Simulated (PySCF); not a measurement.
## GaH$_{2}$SOF: property calculation

- system: GaH$_{2}$SOF, SMILES [OH][Ga]([F])[SH]
- method: M06-2X/aug-cc-pVDZ, RKS (PySCF 2.14.0)

The geometry comes from this level: PBE0-D4/def2-TZVP.

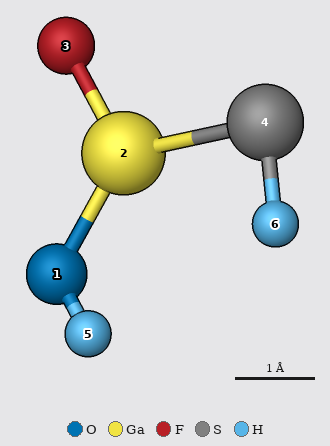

*The input geometry (ball-and-stick view, seen at a tilt; atoms are numbered from 1 in the order of the input). Sticks mark near contacts.*

Input file (input.py):
```python
import numpy
from pyscf import gto, scf, dft, lo

molecule = gto.M(
    atom='mol.xyz',
    charge=0,
    basis='aug-cc-pvdz',
    max_memory=1860,
    verbose=4,
)

myscf = dft.RKS(molecule, xc='m06-2x')
myscf.grids.level = 4
myscf.conv_tol = 1e-12
myscf.kernel()

energy = myscf.e_tot
print('E = %.10f Eh' % energy)
myscf.analyze()
quad = myscf.quad_moment()
occ = myscf.mo_coeff[:, myscf.mo_occ > 0]
iaos = lo.vec_lowdin(lo.iao.iao(molecule, occ), myscf.get_ovlp())
c = iaos.T @ myscf.get_ovlp() @ occ
pop_iao, q_iao = scf.hf.mulliken_pop(lo.iao.reference_mol(molecule), (c * myscf.mo_occ[myscf.mo_occ > 0]) @ c.T, numpy.eye(c.shape[0]), verbose=0)
print('IAO charges', numpy.round(q_iao, 4))
```

File mol.xyz:
```
6
FGaH2OS
O      1.077100    -0.243800    -1.220400
Ga     0.325400    -0.426500     0.370600
F      1.149900    -1.539900     1.425000
S     -1.460000     0.544100     1.159300
H      0.625600     0.364900    -1.808800
H     -1.676000     1.237100     0.028100
```

Machine: 1 thread of Intel Xeon @ 2.50GHz (Skylake/Cascade Lake), 189 GiB of memory available, shared host.

Command:
```bash
OMP_NUM_THREADS=1 python input.py
```

Log:
```
PySCF version 2.14.0

[INPUT] num. atoms = 6
[INPUT] num. electrons = 66
[INPUT] charge = 0
[INPUT] spin (= nelec alpha-beta = 2S) = 0
[INPUT] symmetry False subgroup None
[INPUT] Mole.unit = angstrom
[INPUT] Symbol           X                Y                Z      unit          X                Y                Z       unit  Magmom
[INPUT]  1 O      1.077100000000  -0.243800000000  -1.220400000000 AA    2.035424008769  -0.460715229169  -2.306221762419 Bohr   0.0
[INPUT]  2 Ga     0.325400000000  -0.426500000000   0.370600000000 AA    0.614916880933  -0.805968192127   0.700332501764 Bohr   0.0
[INPUT]  3 F      1.149900000000  -1.539900000000   1.425000000000 AA    2.172996070637  -2.909989259218   2.692859727505 Bohr   0.0
[INPUT]  4 S     -1.460000000000   0.544100000000   1.159300000000 AA   -2.759000141865   1.028199984376   2.190759496208 Bohr   0.0
[INPUT]  5 H      0.625600000000   0.364900000000  -1.808800000000 AA    1.182212663528   0.689561062854  -3.418136614113 Bohr   0.0
[INPUT]  6 H     -1.676000000000   1.237100000000   0.028100000000 AA   -3.167180984771   2.337780188699   0.053101304100 Bohr   0.0

nuclear repulsion = 364.184688830939
number of shells = 43
number of NR pGTOs = 228
number of NR cGTOs = 127
basis = aug-cc-pvdz
ecp = {}

******** <class 'pyscf.dft.rks.RKS'> ********
method = RKS
initial guess = minao
damping factor = 0
level_shift factor = 0
DIIS = <class 'pyscf.scf.diis.CDIIS'>
diis_start_cycle = 1
diis_space = 8
diis_damp = 0
SCF conv_tol = 1e-12
SCF conv_tol_grad = None
SCF max_cycles = 50
direct_scf = True
direct_scf_tol = 1e-13
XC library pyscf.dft.libxc version 7.0.0
    S. Lehtola, C. Steigemann, M. J.T. Oliveira, and M. A.L. Marques.,  SoftwareX 7, 1–5 (2018)
XC functionals = m06-2x
    Y. Zhao and D. G. Truhlar.,  Theor. Chem. Acc. 120, 215 (2008)
    Y. Zhao and D. G. Truhlar.,  Theor. Chem. Acc. 120, 215 (2008)
radial grids:
    Treutler-Ahlrichs [JCP 102, 346 (1995); DOI:10.1063/1.469408] (M4) radial grids

becke partition: Becke, JCP 88, 2547 (1988); DOI:10.1063/1.454033
pruning grids: <function nwchem_prune>
grids dens level: 4
symmetrized grids: False
atomic radii adjust function: <function treutler_atomic_radii_adjust>
small_rho_cutoff = 0
Set gradient conv threshold to 1e-06
Initial guess from minao.
tot grids = 147584
init E= -2498.94945570925
  HOMO = -0.326301122578662  LUMO = -0.0850109940368586  gap/eV = 6.56584
cycle= 1 E= -2499.20540447511  delta_E= -0.256  |g|= 0.832  |ddm|= 2.33
  HOMO = -0.28799692330901  LUMO = -0.0442720178547482  gap/eV = 6.63209
cycle= 2 E= -2499.08422815146  delta_E= 0.121  |g|=  1.2  |ddm|= 1.62
  HOMO = -0.342895021167278  LUMO = -0.0426792541641632  gap/eV = 8.16929
cycle= 3 E= -2499.35001072779  delta_E= -0.266  |g|= 0.0709  |ddm|= 0.881
  HOMO = -0.352491256615923  LUMO = -0.0381070380190662  gap/eV = 8.55483
cycle= 4 E= -2499.35111279397  delta_E= -0.0011  |g|= 0.0357  |ddm|= 0.105
  HOMO = -0.348077409748929  LUMO = -0.0380999942808362  gap/eV = 8.43492
cycle= 5 E= -2499.35142078961  delta_E= -0.000308  |g|= 0.01  |ddm|= 0.0348
  HOMO = -0.347521029148155  LUMO = -0.0381235478304349  gap/eV = 8.41913
cycle= 6 E= -2499.35143880047  delta_E= -1.8e-05  |g|= 0.00358  |ddm|= 0.0107
  HOMO = -0.347886625521395  LUMO = -0.0381312613320111  gap/eV = 8.42887
cycle= 7 E= -2499.35144195585  delta_E= -3.16e-06  |g|= 0.000562  |ddm|= 0.00361
  HOMO = -0.347733941646297  LUMO = -0.0381248167156505  gap/eV = 8.42489
cycle= 8 E= -2499.35144213874  delta_E= -1.83e-07  |g|= 0.00017  |ddm|= 0.00105
  HOMO = -0.347753433814282  LUMO = -0.0381275559303216  gap/eV = 8.42535
cycle= 9 E= -2499.35144215463  delta_E= -1.59e-08  |g|= 5.02e-05  |ddm|= 0.000364
  HOMO = -0.347753392239865  LUMO = -0.0381276846149863  gap/eV = 8.42534
cycle= 10 E= -2499.35144215603  delta_E= -1.4e-09  |g|= 9.76e-06  |ddm|= 9.09e-05
  HOMO = -0.34775168570429  LUMO = -0.0381270658647272  gap/eV = 8.42532
cycle= 11 E= -2499.3514421561  delta_E= -6.41e-11  |g|= 2.86e-06  |ddm|= 2.44e-05
  HOMO = -0.347752136746312  LUMO = -0.0381272750510622  gap/eV = 8.42532
cycle= 12 E= -2499.3514421561  delta_E= -5.46e-12  |g|= 6.68e-07  |ddm|= 5.48e-06
  HOMO = -0.347752015284995  LUMO = -0.0381272353926807  gap/eV = 8.42532
cycle= 13 E= -2499.35144215609  delta_E= 7.73e-12  |g|= 3.13e-07  |ddm|= 1.55e-06
  HOMO = -0.347752028823659  LUMO = -0.0381272364855469  gap/eV = 8.42532
cycle= 14 E= -2499.35144215611  delta_E= -1.55e-11  |g|= 1.64e-07  |ddm|= 4.57e-07
  HOMO = -0.34775203406243  LUMO = -0.0381272369378927  gap/eV = 8.42532
cycle= 15 E= -2499.35144215611  delta_E= -3.18e-12  |g|= 3.66e-08  |ddm|= 2.42e-07
  HOMO = -0.347752031656283  LUMO = -0.0381272366772949  gap/eV = 8.42532
cycle= 16 E= -2499.35144215611  delta_E= 6.82e-12  |g|= 2.01e-08  |ddm|= 2.91e-08
  HOMO = -0.347752027095097  LUMO = -0.0381272363337111  gap/eV = 8.42532
cycle= 17 E= -2499.35144215611  delta_E= -9.55e-12  |g|= 1.34e-08  |ddm|= 3.48e-08
  HOMO = -0.347752027656895  LUMO = -0.0381272362607339  gap/eV = 8.42532
cycle= 18 E= -2499.35144215609  delta_E= 2.36e-11  |g|= 7.76e-09  |ddm|= 9.74e-09
  HOMO = -0.347752027939142  LUMO = -0.0381272362374663  gap/eV = 8.42532
cycle= 19 E= -2499.35144215609  delta_E= -2.73e-12  |g|= 4.47e-09  |ddm|= 5.9e-09
  HOMO = -0.347752028095176  LUMO = -0.0381272362245015  gap/eV = 8.42532
cycle= 20 E= -2499.3514421561  delta_E= -7.73e-12  |g|= 3.3e-09  |ddm|= 2.61e-09
  HOMO = -0.347752027826467  LUMO = -0.0381272360711371  gap/eV = 8.42532
cycle= 21 E= -2499.3514421561  delta_E= 5.91e-12  |g|= 3.43e-09  |ddm|= 3.02e-09
  HOMO = -0.347752028254042  LUMO = -0.0381272361553435  gap/eV = 8.42532
cycle= 22 E= -2499.3514421561  delta_E= -9.09e-13  |g|= 2.83e-09  |ddm|= 3.33e-09
  HOMO = -0.347752028552414  LUMO = -0.0381272361649323  gap/eV = 8.42532
```

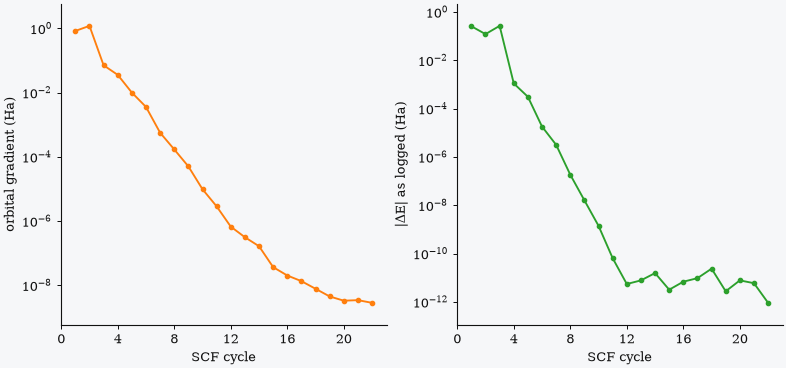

*Convergence of the self-consistent field: orbital gradient and size of the energy change against the SCF cycle.*

The residual falls almost steadily, with no more than small rises.

```
Extra cycle  E= -2499.35144215609  delta_E= 2.73e-12  |g|= 2.33e-09  |ddm|= 7.54e-09
converged SCF energy = -2499.35144215609
E = -2499.3514421561 Eh
**** SCF Summaries ****
Total Energy =                       -2499.351442156093981
Nuclear Repulsion Energy =             364.184688830939365
One-electron Energy =                -4204.213073465930393
Two-electron Energy =                 1340.676942478896990
Two-electron Coulomb Energy =         1461.288693509834957
DFT Exchange-Correlation Energy =     -120.611751030937882
HOMO-LUMO gap [eV] =                     8.425319747018111
**** MO energy ****
MO #1   energy= -374.833149520721  occ= 2
MO #2   energy= -89.9482913290033  occ= 2
MO #3   energy= -46.7097259496524  occ= 2
MO #4   energy= -41.4683273290899  occ= 2
MO #5   energy= -41.4650326540537  occ= 2
MO #6   energy= -41.464419836682   occ= 2
MO #7   energy= -25.227797559051   occ= 2
MO #8   energy= -19.6608539313987  occ= 2
MO #9   energy= -8.29335196452505  occ= 2
MO #10  energy= -6.21110563930205  occ= 2
MO #11  energy= -6.20921450642534  occ= 2
MO #12  energy= -6.20578707420821  occ= 2
MO #13  energy= -5.83230583398979  occ= 2
MO #14  energy= -4.10804068851814  occ= 2
MO #15  energy= -4.10145592922339  occ= 2
MO #16  energy= -4.10000315924353  occ= 2
MO #17  energy= -1.28649723520517  occ= 2
MO #18  energy= -1.13858244984023  occ= 2
MO #19  energy= -1.06653068916058  occ= 2
MO #20  energy= -1.06493377769082  occ= 2
MO #21  energy= -1.06393367609244  occ= 2
MO #22  energy= -1.05610188562682  occ= 2
MO #23  energy= -1.04146979713092  occ= 2
MO #24  energy= -0.833822504499852 occ= 2
MO #25  energy= -0.598127017793177 occ= 2
MO #26  energy= -0.536200002573311 occ= 2
MO #27  energy= -0.491778206046194 occ= 2
MO #28  energy= -0.488019904846519 occ= 2
MO #29  energy= -0.475404824295871 occ= 2
MO #30  energy= -0.466458743023167 occ= 2
MO #31  energy= -0.418273122413362 occ= 2
MO #32  energy= -0.393690674386938 occ= 2
MO #33  energy= -0.347752028552414 occ= 2
MO #34  energy= -0.0381272361649323 occ= 0
MO #35  energy= -0.00579211094590626 occ= 0
MO #36  energy= 0.000453514738122607 occ= 0
MO #37  energy= 0.00629865479208735 occ= 0
MO #38  energy= 0.0220209966817759 occ= 0
MO #39  energy= 0.023570237237142  occ= 0
MO #40  energy= 0.0355152228641629 occ= 0
MO #41  energy= 0.0513345404970049 occ= 0
MO #42  energy= 0.0543626325404681 occ= 0
MO #43  energy= 0.0752663333255539 occ= 0
MO #44  energy= 0.0852493539052201 occ= 0
MO #45  energy= 0.0852717575779097 occ= 0
MO #46  energy= 0.0955259870895846 occ= 0
MO #47  energy= 0.119315895153483  occ= 0
MO #48  energy= 0.123622269448679  occ= 0
MO #49  energy= 0.141274114812993  occ= 0
MO #50  energy= 0.151412265272653  occ= 0
MO #51  energy= 0.157404050757633  occ= 0
MO #52  energy= 0.169756697006912  occ= 0
MO #53  energy= 0.175590242702662  occ= 0
MO #54  energy= 0.194391747288799  occ= 0
MO #55  energy= 0.206826499118516  occ= 0
MO #56  energy= 0.229834313051681  occ= 0
MO #57  energy= 0.243308727514626  occ= 0
MO #58  energy= 0.254303140237791  occ= 0
MO #59  energy= 0.277047145262411  occ= 0
MO #60  energy= 0.295009347932228  occ= 0
MO #61  energy= 0.300305996206059  occ= 0
MO #62  energy= 0.308570700561744  occ= 0
MO #63  energy= 0.321176020982371  occ= 0
MO #64  energy= 0.339862677485326  occ= 0
MO #65  energy= 0.346772687185694  occ= 0
MO #66  energy= 0.364906634188831  occ= 0
MO #67  energy= 0.367708915877424  occ= 0
MO #68  energy= 0.381223704041481  occ= 0
MO #69  energy= 0.39981682236111   occ= 0
MO #70  energy= 0.420596110402151  occ= 0
MO #71  energy= 0.443300189089435  occ= 0
MO #72  energy= 0.469250741350276  occ= 0
MO #73  energy= 0.486599214580929  occ= 0
MO #74  energy= 0.489548290236643  occ= 0
MO #75  energy= 0.520639102491628  occ= 0
MO #76  energy= 0.527759725335376  occ= 0
MO #77  energy= 0.548882977427731  occ= 0
MO #78  energy= 0.568879233753439  occ= 0
MO #79  energy= 0.570233011098254  occ= 0
MO #80  energy= 0.640208065189174  occ= 0
MO #81  energy= 0.700998732898836  occ= 0
MO #82  energy= 0.72530537664625   occ= 0
MO #83  energy= 0.753598264427721  occ= 0
MO #84  energy= 0.781981749901822  occ= 0
MO #85  energy= 0.842251117798689  occ= 0
MO #86  energy= 0.874641282683996  occ= 0
MO #87  energy= 0.946841751198146  occ= 0
MO #88  energy= 0.973484061422556  occ= 0
MO #89  energy= 0.988243227372504  occ= 0
MO #90  energy= 1.00095547664183   occ= 0
MO #91  energy= 1.00911596511755   occ= 0
MO #92  energy= 1.04101741307992   occ= 0
MO #93  energy= 1.05182227456357   occ= 0
MO #94  energy= 1.06866196495708   occ= 0
MO #95  energy= 1.10929900723725   occ= 0
MO #96  energy= 1.14396581563169   occ= 0
MO #97  energy= 1.22121364831946   occ= 0
MO #98  energy= 1.2529045512953    occ= 0
MO #99  energy= 1.33627188005309   occ= 0
MO #100 energy= 1.36890358616201   occ= 0
MO #101 energy= 1.3691928176196    occ= 0
MO #102 energy= 1.41327605510826   occ= 0
MO #103 energy= 1.42451866973881   occ= 0
MO #104 energy= 1.51913955503314   occ= 0
MO #105 energy= 1.56621979799517   occ= 0
MO #106 energy= 1.56917958111255   occ= 0
MO #107 energy= 1.64091661003767   occ= 0
MO #108 energy= 1.73472160790449   occ= 0
MO #109 energy= 1.78783827318053   occ= 0
MO #110 energy= 1.88157200317357   occ= 0
MO #111 energy= 1.98563561839509   occ= 0
MO #112 energy= 2.07696096167517   occ= 0
MO #113 energy= 2.09105848870049   occ= 0
MO #114 energy= 2.11291901627925   occ= 0
MO #115 energy= 2.33058768396622   occ= 0
MO #116 energy= 2.62538240888374   occ= 0
MO #117 energy= 2.68635935684305   occ= 0
MO #118 energy= 3.34749023776947   occ= 0
MO #119 energy= 3.38642338184658   occ= 0
MO #120 energy= 3.38918288230409   occ= 0
MO #121 energy= 3.45910503724146   occ= 0
MO #122 energy= 3.88433820674683   occ= 0
MO #123 energy= 4.56657771735647   occ= 0
MO #124 energy= 4.59512632982361   occ= 0
MO #125 energy= 4.63779111898275   occ= 0
MO #126 energy= 4.73290808782876   occ= 0
MO #127 energy= 4.74909843126541   occ= 0
 ** Mulliken pop on meta-lowdin orthogonal AOs  **
 ** Mulliken pop  **
pop of  0 O 1s            1.99998
pop of  0 O 2s            1.65520
pop of  0 O 3s            0.00285
pop of  0 O 4s            0.00150
pop of  0 O 2px           1.76611
pop of  0 O 2py           1.71228
pop of  0 O 2pz           1.55381
pop of  0 O 3px           0.00368
pop of  0 O 3py           0.00397
pop of  0 O 3pz           0.00449
pop of  0 O 4px           0.00182
pop of  0 O 4py           0.00149
pop of  0 O 4pz           0.00137
pop of  0 O 3dxy          0.00313
pop of  0 O 3dyz          0.00121
pop of  0 O 3dz^2         0.00160
pop of  0 O 3dxz          0.00252
pop of  0 O 3dx2-y2       0.00250
pop of  0 O 4dxy          0.00050
pop of  0 O 4dyz          0.00058
pop of  0 O 4dz^2         0.00065
pop of  0 O 4dxz          0.00084
pop of  0 O 4dx2-y2       0.00073
pop of  1 Ga 1s           1.99999
pop of  1 Ga 2s           1.99988
pop of  1 Ga 3s           1.99539
pop of  1 Ga 4s           0.72939
pop of  1 Ga 5s           0.00647
pop of  1 Ga 6s           0.00070
pop of  1 Ga 2px          2.00000
pop of  1 Ga 2py          2.00000
pop of  1 Ga 2pz          2.00000
pop of  1 Ga 3px          1.99994
pop of  1 Ga 3py          1.99994
pop of  1 Ga 3pz          1.99996
pop of  1 Ga 4px          0.41522
pop of  1 Ga 4py          0.34041
pop of  1 Ga 4pz          0.37807
pop of  1 Ga 5px          0.00894
pop of  1 Ga 5py          0.00615
pop of  1 Ga 5pz          0.00866
pop of  1 Ga 6px          0.00119
pop of  1 Ga 6py          0.00120
pop of  1 Ga 6pz          0.00133
pop of  1 Ga 3dxy         1.99876
pop of  1 Ga 3dyz         1.99897
pop of  1 Ga 3dz^2        1.99903
pop of  1 Ga 3dxz         1.99879
pop of  1 Ga 3dx2-y2      1.99970
pop of  1 Ga 4dxy         0.00249
pop of  1 Ga 4dyz         0.00375
pop of  1 Ga 4dz^2        0.00427
pop of  1 Ga 4dxz         0.00317
pop of  1 Ga 4dx2-y2      0.00460
pop of  1 Ga 5dxy         0.00185
pop of  1 Ga 5dyz         0.00267
pop of  1 Ga 5dz^2        0.00379
pop of  1 Ga 5dxz         0.00188
pop of  1 Ga 5dx2-y2      0.00300
pop of  2 F 1s            1.99999
pop of  2 F 2s            1.85311
pop of  2 F 3s            0.00140
pop of  2 F 4s            0.00141
pop of  2 F 2px           1.90220
pop of  2 F 2py           1.86682
pop of  2 F 2pz           1.88444
pop of  2 F 3px           0.00259
pop of  2 F 3py           0.00217
pop of  2 F 3pz           0.00226
pop of  2 F 4px           0.00187
pop of  2 F 4py           0.00193
pop of  2 F 4pz           0.00214
pop of  2 F 3dxy          0.00149
pop of  2 F 3dyz          0.00202
pop of  2 F 3dz^2         0.00116
pop of  2 F 3dxz          0.00148
pop of  2 F 3dx2-y2       0.00123
pop of  2 F 4dxy          0.00071
pop of  2 F 4dyz          0.00100
pop of  2 F 4dz^2         0.00051
pop of  2 F 4dxz          0.00076
pop of  2 F 4dx2-y2       0.00057
pop of  3 S 1s            2.00000
pop of  3 S 2s            1.99987
pop of  3 S 3s            1.69361
pop of  3 S 4s            0.00256
pop of  3 S 5s            0.00057
pop of  3 S 2px           1.99998
pop of  3 S 2py           1.99998
pop of  3 S 2pz           1.99997
pop of  3 S 3px           1.56089
pop of  3 S 3py           1.55919
pop of  3 S 3pz           1.41535
pop of  3 S 4px           0.00312
pop of  3 S 4py           0.00447
pop of  3 S 4pz           0.00365
pop of  3 S 5px           0.00051
pop of  3 S 5py           0.00057
pop of  3 S 5pz           0.00041
pop of  3 S 3dxy          0.00345
pop of  3 S 3dyz          0.00658
pop of  3 S 3dz^2         0.00690
pop of  3 S 3dxz          0.00532
pop of  3 S 3dx2-y2       0.00292
pop of  3 S 4dxy          0.00035
pop of  3 S 4dyz          0.00068
pop of  3 S 4dz^2         0.00031
pop of  3 S 4dxz          0.00089
pop of  3 S 4dx2-y2       0.00032
pop of  4 H 1s            0.63850
pop of  4 H 2s            0.00657
pop of  4 H 3s            0.00468
pop of  4 H 2px           0.00343
pop of  4 H 2py           0.00352
pop of  4 H 2pz           0.00286
pop of  4 H 3px           0.00061
pop of  4 H 3py           0.00033
pop of  4 H 3pz           0.00018
pop of  5 H 1s            0.87505
pop of  5 H 2s            0.00517
pop of  5 H 3s            0.00244
pop of  5 H 2px           0.00181
pop of  5 H 2py           0.00287
pop of  5 H 2pz           0.00252
pop of  5 H 3px           0.00033
pop of  5 H 3py           0.00009
pop of  5 H 3pz           0.00109
 ** Mulliken atomic charges  **
charge of    0O =     -0.72280
charge of    1Ga =      1.08046
charge of    2F =     -0.53324
charge of    3S =     -0.27239
charge of    4H =      0.33933
charge of    5H =      0.10864
Dipole moment(X, Y, Z, Debye): -1.97402,  2.32270, -1.81359
Traceless quadrupole moment (Debye*A):

IAO charges [-0.7773  1.1567 -0.5528 -0.3034  0.3677  0.1091]
```

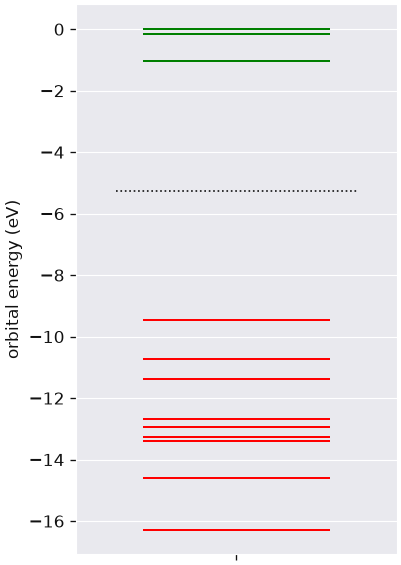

*Orbital energies near the frontier; the dotted line parts filled from empty levels, and levels within 0.02 eV of each other stand side by side.*

Highest filled −9.46 eV, lowest empty −1.04 eV, 8.42 eV apart.

Key numbers:

| quantity | value |
| --- | --- |
| outcome | converged |
| total energy | −2499.351442 hartree |
| basis functions | 127 |
| HOMO | −9.46 eV |
| LUMO | −1.04 eV |
| dipole moment | 3.55 D |
| wall time | 70 s |
| peak memory | 0.76 GiB |
